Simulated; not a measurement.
# V_O(2) in ZrO₂ by PBEsol and r²SCAN

An O vacancy (V_O(2)) in ZrO₂ (P2₁/c), in a supercell of 96 atoms, run with PBEsol and with r²SCAN, both on r²SCAN geometries, the first with 1 × 1 × 1 k-points, the second with 2 × 2 × 2 k-points. Chemical potentials are those of the pure elements in each functional. For O this is the O-rich limit, where the defect costs the most; other conditions shift all charge states alike. Each panel has its own valence edge at zero. The table lists the levels that lie inside the gap in both.

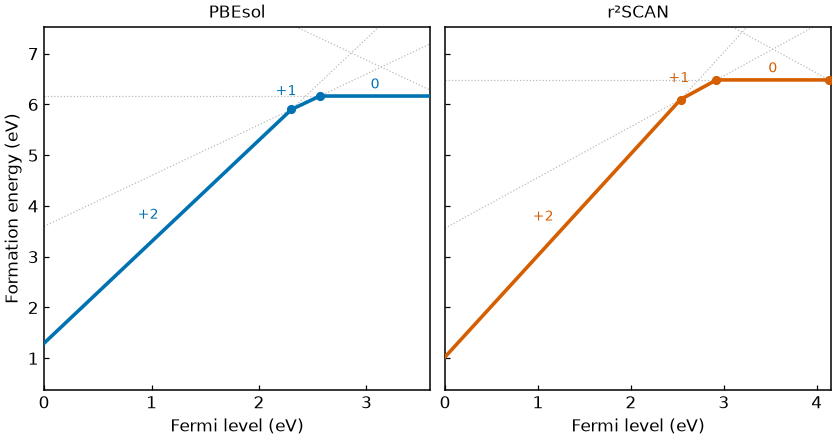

| level above the valence edge (eV) | PBEsol | r²SCAN |
| --- | --- | --- |
| ε(+2/+1) | 2.30 | 2.54 |
| ε(+1/0) | 2.57 | 2.92 |
| gap | 3.60 | 4.16 |

The gap opens from 3.60 eV in PBEsol to 4.16 eV in r²SCAN. Through the gap the lowest state goes +2 → +1 → 0 in PBEsol and +2 → +1 → 0 → −1 in r²SCAN. Of the levels inside both gaps, counted from each one's valence edge, ε(+1/0) moves the most, up by 0.35 eV. Under these conditions the neutral defect costs 6.17 eV in PBEsol and 6.48 eV in r²SCAN. The k-points differ too, so differences of a tenth of an eV needn't come from the functional. Charge states from +2 to −1 were run. Levels within about 0.2 eV of a band edge can't be told from shallow ones in a cell of 96 atoms. Dotted lines continue the other charge states.

Values given without a source come from calculations.

Wall times in the study that this comes from, which may hold more runs than are used here, all on 8 threads of Arm Neoverse V2, shared host:

| run | level | formula | atoms | charge | k-mesh | cutoff | runs | wall time |
| --- | --- | --- | --- | --- | --- | --- | --- | --- |
| relaxation of atoms | r2SCAN, spin-polarised | Zr32O63 | 95 | -1 to +1 | 1×1×1 | 500 eV | 2 | 4.4 to 10 min each |
| relaxation of atoms | r2SCAN | Zr32O63 | 95 | 0 to +2 | 1×1×1 | 500 eV | 2 | 2.1 to 2.3 min each |
| relaxation of atoms and bands | r2SCAN | ZrO2 | 12 | 0 | 2×2×2 | 500 eV | 1 | 27 s |
| SCF and fields at the nuclei, from a saved state | r2SCAN, spin-polarised | Zr32O63 | 95 | -1 to +1 | 2×2×2 | 500 eV | 2 | 4.3 to 5.6 min each |
| SCF, from a saved state | r2SCAN | Zr32O63 | 95 | 0 to +2 | 2×2×2 | 500 eV | 5 | 2 to 2.3 min each |
| SCF and bands | r2SCAN | ZrO2 | 12 | 0 | 4×4×4 | 500 eV | 1 | 19 s |
| place-levels (post-processing) | r2SCAN | Zr32O63 | 95 | 0 | – | – | 1 | 0.48 s |
| SCF and fields at the nuclei | PBEsol, spin-polarised | Zr32O63 | 95 | -1 to +1 | 1×1×1 | 420 eV | 2 | 58 to 61 s each |
| SCF | PBEsol | Zr32O63 | 95 | 0 to +2 | 1×1×1 | 420 eV | 2 | 29 s each |
| SCF and bands | PBEsol | ZrO2 | 12 | 0 | 2×2×2 | 420 eV | 1 | 15 s |
| place-levels (post-processing) | PBEsol | Zr32O63 | 95 | 0 | – | – | 1 | 0.24 s |

Each time is that of one step. Some steps read the files of earlier runs, which need not all be listed here.
